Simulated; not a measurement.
# B₂+ (quartet): one geometry, many settings at distance B1–B2 = 1.479 Å

What do other methods and options give for B₂+ (quartet) at this geometry, and how long do they take?

The runs use an electronic-structure code, Gaussian basis; the settings change from run to run.

29 further runs of the same task are left out: 8 for a known fault of the program, 15 that didn't finish, 6 set aside as unsound or not needed. Runs told in other sessions of the task aren't counted.

### Step 1. The system

The geometry derives from a PBE0/def2-TZVP stationary point (not a proven minimum). One bond is set to the value named and the two fragments are kept rigid.

2 atoms, charge 1, spin multiplicity 4.

Atoms are counted from 1 here; the program's logs count them from 0.

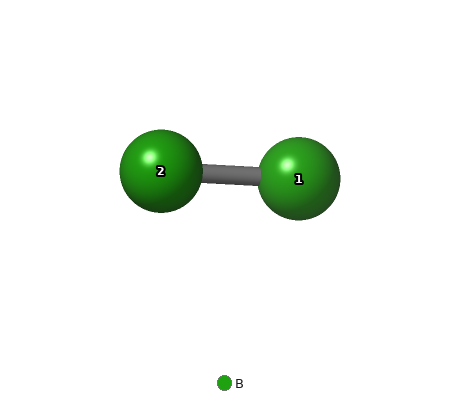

The structure; boron green; atoms are numbered from 1 in the order of the file.

### Step 2. CASCI(3,8)/6-31G

in.yaml

```yaml
crystal:
  periodic: [false, false, false]
  atoms:
    - {symbol: B, position_ang: [0.000000, 0.000000, 0.000000]}
    - {symbol: B, position_ang: [0.000000, 0.000000, 1.479000]}
basis:
  gaussian: {orbitals: 6-31G}
total_charge: 1
magnetization: {spin_polarized: false, initial_magnetization: 3}
correlation: {active_space: {window: {electrons: 3, orbitals: 8}, fixed_orbitals: true}}
```

Started as:

```
dft run in.yaml --threads 1 --pin off --events-out ev --progress --plain --max-ram 2393MiB
```

Log:

```text
Functional definition: HF
  name "HF"
  cite "Fock, Z. Phys. 61, 126 (1930) doi:10.1007/BF01340294"
  parent pbe
  exchange = exact_x
  correlation = 0
252 factors; integrals over basis functions are off by at most 1.4e-4 eV
mean field evaluation 1: about -1326.5168 eV, gradient 5.9e0 eV
mean field evaluation 2: about -1326.5341 eV, gradient 5.9e0 eV
mean field evaluation 4: about -1326.7652 eV, gradient 4.1e-1 eV
mean field evaluation 8: about -1326.7668 eV, gradient 2.4e-4 eV
mean field evaluation 16: about -1328.1030 eV, gradient 1.4e0 eV
mean field evaluation 32: about -1326.7441 eV, gradient 6.9e-4 eV
mean field evaluation 64: about -1328.1622 eV, gradient 5.7e-1 eV
mean field -1328.15817685 eV, -48.8089127412 hartree, gradient 1.1e-6 eV, S^2 3.750000; 9 other end points of the search recorded, 0 dependent functions left out
reference -1328.15817685 eV, -48.8089127412 hartree; 6, 3 occupied and 12, 15 virtual orbitals, 252 factors
state -1328.17835384 eV, -48.8096542320 hartree
Total energy: -1328.17835384 eV, -48.8096542320 hartree
```

Wall time 0.15 s (1 thread of Arm Neoverse V1, shared host).

From the report: 7 determinants; active occupations 1.00, 1.00, 1.00, 0.00, 0.00, 0.00, 0.00, 0.00.

### Step 3. CCSD(T) on ROHF/cc-pVTZ

in.yaml

```yaml
crystal:
  periodic: [false, false, false]
  atoms:
    - {symbol: B, position_ang: [0.000000, 0.000000, 0.000000]}
    - {symbol: B, position_ang: [0.000000, 0.000000, 1.479000]}
basis:
  gaussian: {orbitals: cc-pVTZ}
total_charge: 1
magnetization: {spin_polarized: false, initial_magnetization: 3}
correlation: {method: ccsd_t, electrons: outside_noble_gas}
accuracy: high
```

The command is unchanged.

Log, cut to the lines that bear on the results:

```text
Functional definition: HF
  name "HF"
  cite "Fock, Z. Phys. 61, 126 (1930) doi:10.1007/BF01340294"
  parent pbe
[...]
844 factors; integrals over basis functions are off by at most 2.8e-9 eV
[...]
mean field -1328.73485944 eV, -48.8301054357 hartree, gradient 9.4e-9 eV, S^2 3.750000; 10 other end points of the search recorded, 0 dependent functions left out
[...]
determinant -1328.73485944 eV, -48.8301054357 hartree, with singles and doubles -1331.04332698 eV, -48.9149400529 hartree
determinant -1327.36494937 eV, -48.7797621692 hartree, with singles and doubles -1330.80653408 eV, -48.9062380743 hartree
determinant -1328.73485944 eV, -48.8301054357 hartree, with singles and doubles -1331.02341998 eV, -48.9142084843 hartree
determinant -1327.36494937 eV, -48.7797621692 hartree, with singles and doubles -1330.74343734 eV, -48.9039193118 hartree
determinant -1328.73485944 eV, -48.8301054357 hartree, with singles and doubles -1331.02361463 eV, -48.9142156374 hartree
determinant -1327.36494937 eV, -48.7797621692 hartree, with singles and doubles -1330.74345612 eV, -48.9039200023 hartree
[...]
2 core orbitals not correlated: weight in the atoms' cores, before any rotation towards them, 1.000 or more for the frozen orbitals, at most 0.000 for the correlated occupied ones
reference -1328.73485944 eV, -48.8301054357 hartree; 4, 1 occupied and 54, 57 virtual orbitals, 844 factors
second order -1.75154842 eV of doubles, -0.03066667 eV of singles
cycle   1  -2.28875678 eV  change   -1.6e-6 eV  update   1.6e-6
[...]
cycle  13  -2.28875697 eV  change  -3.5e-10 eV  update  2.5e-10
perturbative correction -0.07119705 eV, -0.0026164434 hartree
Total energy: -1331.09481347 eV, -48.9168321465 hartree
```

Wall time 7 s (1 thread of Arm Neoverse V1, shared host); peak memory 0.27 GiB.

From the report: correlation -2.3600 eV; T1 0.019; largest double amplitude 0.08.

### Step 4. CCSD on ROHF/x2c-TZVPPall

in.yaml

```yaml
crystal:
  periodic: [false, false, false]
  atoms:
    - {symbol: B, position_ang: [0.000000, 0.000000, 0.000000]}
    - {symbol: B, position_ang: [0.000000, 0.000000, 1.479000]}
basis:
  gaussian: {orbitals: x2c-TZVPPall}
total_charge: 1
magnetization: {spin_polarized: false, initial_magnetization: 3}
correlation: {method: ccsd, electrons: outside_noble_gas}
```

The command is unchanged.

Log, cut to the lines that bear on the results:

```text
Functional definition: HF
  name "HF"
  cite "Fock, Z. Phys. 61, 126 (1930) doi:10.1007/BF01340294"
  parent pbe
[...]
390 factors; integrals over basis functions are off by at most 8.5e-4 eV
[...]
mean field -1329.13528168 eV, -48.8448206814 hartree, gradient 6.8e-7 eV, S^2 3.750000; 10 other end points of the search recorded, 0 dependent functions left out
[...]
determinant -1329.13528168 eV, -48.8448206814 hartree, with singles and doubles -1331.42837746 eV, -48.9290903971 hartree
determinant -1327.75255771 eV, -48.7940065129 hartree, with singles and doubles -1331.18089777 eV, -48.9199956864 hartree
determinant -1329.13528168 eV, -48.8448206814 hartree, with singles and doubles -1331.40973153 eV, -48.9284051718 hartree
determinant -1327.75255771 eV, -48.7940065129 hartree, with singles and doubles -1331.12051221 eV, -48.9177765580 hartree
determinant -1329.13528168 eV, -48.8448206814 hartree, with singles and doubles -1331.40995306 eV, -48.9284133131 hartree
determinant -1327.75255771 eV, -48.7940065129 hartree, with singles and doubles -1331.12053427 eV, -48.9177773686 hartree
2 core orbitals not correlated: weight in the atoms' cores, before any rotation towards them, 1.000 or more for the frozen orbitals, at most 0.000 for the correlated occupied ones
reference -1329.13528168 eV, -48.8448206814 hartree; 4, 1 occupied and 56, 59 virtual orbitals, 390 factors
second order -1.73270911 eV of doubles, -0.03045068 eV of singles
cycle   1  -2.27467323 eV  change   -1.8e-6 eV  update   1.6e-6
Total energy: -1331.40995491 eV, -48.9284133807 hartree
Relativity: scalar
```

It took 3 s on 1 thread of Arm Neoverse V1, shared host.

From the report: correlation -2.2747 eV; T1 0.019; largest double amplitude 0.08.

### Step 5. CCSD(T) on ROHF/cc-pVDZ

in.yaml

```yaml
crystal:
  periodic: [false, false, false]
  atoms:
    - {symbol: B, position_ang: [0.000000, 0.000000, 0.000000]}
    - {symbol: B, position_ang: [0.000000, 0.000000, 1.479000]}
basis:
  gaussian: {orbitals: cc-pVDZ}
total_charge: 1
magnetization: {spin_polarized: false, initial_magnetization: 3}
correlation: {method: ccsd_t, electrons: outside_noble_gas}
```

Same command.

Log, cut to the lines that bear on the results:

```text
Functional definition: HF
  name "HF"
  cite "Fock, Z. Phys. 61, 126 (1930) doi:10.1007/BF01340294"
  parent pbe
[...]
266 factors; integrals over basis functions are off by at most 1.3e-3 eV
[...]
mean field -1328.48703445 eV, -48.8209980352 hartree, gradient 2.3e-7 eV, S^2 3.750000; 11 other end points of the search recorded, 0 dependent functions left out
[...]
determinant -1328.48703445 eV, -48.8209980352 hartree, with singles and doubles -1330.35488429 eV, -48.8896402508 hartree
determinant -1327.13772858 eV, -48.7714119592 hartree, with singles and doubles -1330.09093169 eV, -48.8799401717 hartree
determinant -1328.48703445 eV, -48.8209980352 hartree, with singles and doubles -1330.35542409 eV, -48.8896600880 hartree
determinant -1327.13772858 eV, -48.7714119592 hartree, with singles and doubles -1330.09125443 eV, -48.8799520322 hartree
[...]
2 core orbitals not correlated: weight in the atoms' cores, before any rotation towards them, 1.000 or more for the frozen orbitals, at most 0.000 for the correlated occupied ones
reference -1328.48703445 eV, -48.8209980352 hartree; 4, 1 occupied and 22, 25 virtual orbitals, 266 factors
second order -1.32522356 eV of doubles, -0.02708242 eV of singles
cycle   1  -1.86838998 eV  change   -3.4e-7 eV  update   1.3e-6
perturbative correction -0.04588118 eV, -0.0016861023 hartree
Total energy: -1330.40130561 eV, -48.8913462028 hartree
```

Run time: 0.75 s. Hardware: 1 thread of Arm Neoverse V1, shared host.

From the report: correlation -1.9143 eV; T1 0.019; largest double amplitude 0.08.

### Step 6. NEVPT2(3,8)/def2-SVP

in.yaml

```yaml
crystal:
  periodic: [false, false, false]
  atoms:
    - {symbol: B, position_ang: [0.000000, 0.000000, 0.000000]}
    - {symbol: B, position_ang: [0.000000, 0.000000, 1.479000]}
basis:
  gaussian: {orbitals: def2-SVP}
total_charge: 1
magnetization: {spin_polarized: false, initial_magnetization: 3}
correlation: {method: sc_nevpt2, electrons: outside_noble_gas, active_space: {window: {electrons: 3, orbitals: 8}}}
scf: {lower_state_search: light}
```

Same command.

Log:

```text
Functional definition: HF
  name "HF"
  cite "Fock, Z. Phys. 61, 126 (1930) doi:10.1007/BF01340294"
  parent pbe
  exchange = exact_x
  correlation = 0
290 factors; integrals over basis functions are off by at most 7.6e-4 eV
mean field evaluation 1: about -1325.5544 eV, gradient 6.4e0 eV
mean field evaluation 2: about -1325.5607 eV, gradient 6.4e0 eV
mean field evaluation 4: about -1325.7786 eV, gradient 4.4e-1 eV
mean field evaluation 8: about -1325.7805 eV, gradient 1.2e-4 eV
mean field evaluation 16: about -1325.9476 eV, gradient 1.2e0 eV
mean field evaluation 32: about -1326.6017 eV, gradient 2.0e0 eV
mean field evaluation 64: about -1327.1865 eV, gradient 2.2e-6 eV
mean field -1327.18645973 eV, -48.7732027958 hartree, gradient 6.0e-7 eV, S^2 3.750000; 10 other end points of the search recorded, 0 dependent functions left out
reference -1327.18645973 eV, -48.7732027958 hartree; 6, 3 occupied and 22, 25 virtual orbitals, 290 factors
state -1327.40645444 eV, -48.7812874521 hartree
state -1327.40645444 eV, -48.7812874521 hartree; corrected -1328.66457232 eV, -48.8275224315 hartree
Total energy: -1328.66457232 eV, -48.8275224315 hartree
```

Run time: 1.4 s. Hardware: 1 thread of Arm Neoverse V1, shared host.

From the report: 17 determinants; active occupations 1.00, 1.00, 0.99, 0.01, 0.00, 0.00, 0.00, 0.00.

### Step 7. NEVPT4(SD)(5,8)/cc-pVDZ

in.yaml

```yaml
crystal:
  periodic: [false, false, false]
  atoms:
    - {symbol: B, position_ang: [0.000000, 0.000000, 0.000000]}
    - {symbol: B, position_ang: [0.000000, 0.000000, 1.479000]}
basis:
  gaussian: {orbitals: cc-pVDZ}
total_charge: 1
magnetization: {spin_polarized: false, initial_magnetization: 3}
correlation: {method: fic_nevpt4_sd, electrons: valence, active_space: {window: {electrons: 5, orbitals: 8}}}
```

The command is unchanged.

Log:

```text
Functional definition: HF
  name "HF"
  cite "Fock, Z. Phys. 61, 126 (1930) doi:10.1007/BF01340294"
  parent pbe
  exchange = exact_x
  correlation = 0
266 factors; integrals over basis functions are off by at most 1.3e-3 eV
mean field evaluation 1: about -1326.9205 eV, gradient 6.1e0 eV
mean field evaluation 2: about -1326.9263 eV, gradient 6.1e0 eV
mean field evaluation 4: about -1327.1361 eV, gradient 4.1e-1 eV
mean field evaluation 8: about -1327.1377 eV, gradient 2.1e-6 eV
mean field evaluation 16: about -1327.9224 eV, gradient 1.9e0 eV
mean field evaluation 32: about -1327.4831 eV, gradient 2.0e0 eV
mean field evaluation 64: about -1328.4827 eV, gradient 4.1e-1 eV
mean field -1328.48703445 eV, -48.8209980352 hartree, gradient 2.3e-7 eV, S^2 3.750000; 10 other end points of the search recorded, 0 dependent functions left out
reference -1328.48703445 eV, -48.8209980352 hartree; 6, 3 occupied and 22, 25 virtual orbitals, 266 factors
state -1329.58111813 eV, -48.8612048687 hartree
state -1329.58111813 eV, -48.8612048687 hartree; corrected -1330.38642170 eV, -48.8907992293 hartree
Total energy: -1330.38642170 eV, -48.8907992293 hartree
```

It took 2.5 s on 1 thread of Arm Neoverse V1, shared host.

From the report: 70 determinants; active occupations 1.95, 1.00, 1.00, 0.99, 0.03, 0.02, 0.01, 0.01.

### Step 8. The runs in one table

Where basis and cores are those of an earlier FCI/cc-pVTZ run (-1331.1166 eV), and the records show the same count of frozen orbitals and kind of state, the miss against it is given; a blank cell means that this couldn't be shown.

| level | correlated | functions | energy (eV) | from FCI (meV) | time |
| --- | --- | --- | --- | --- | --- |
| CASCI(3,8)/6-31G |  | 18 | -1328.1784 |  | 0.15 s |
| CCSD(T) on ROHF/cc-pVTZ | outside noble gas | 60 | -1331.0948 | 21.7 | 7 s |
| CCSD on ROHF/x2c-TZVPPall | outside noble gas | 62 | -1331.4100 |  | 3 s |
| CCSD(T) on ROHF/cc-pVDZ | outside noble gas | 28 | -1330.4013 |  | 0.75 s |
| NEVPT2(3,8)/def2-SVP | outside noble gas | 28 | -1328.6646 |  | 1.4 s |
| NEVPT4(SD)(5,8)/cc-pVDZ | valence | 28 | -1330.3864 |  | 2.5 s |

### Step 9. What came out

```
quantity                         value
    runs                             6
quickest      CASCI(3,8)/6-31G, 0.15 s
 slowest  CCSD(T) on ROHF/cc-pVTZ, 7 s
```

Total energies in different bases, with other cores or another treatment of relativity can't be set against each other. CCSD(T) on ROHF/cc-pVTZ took 47 times as long as CASCI(3,8)/6-31G; the jobs differ in more than the method.
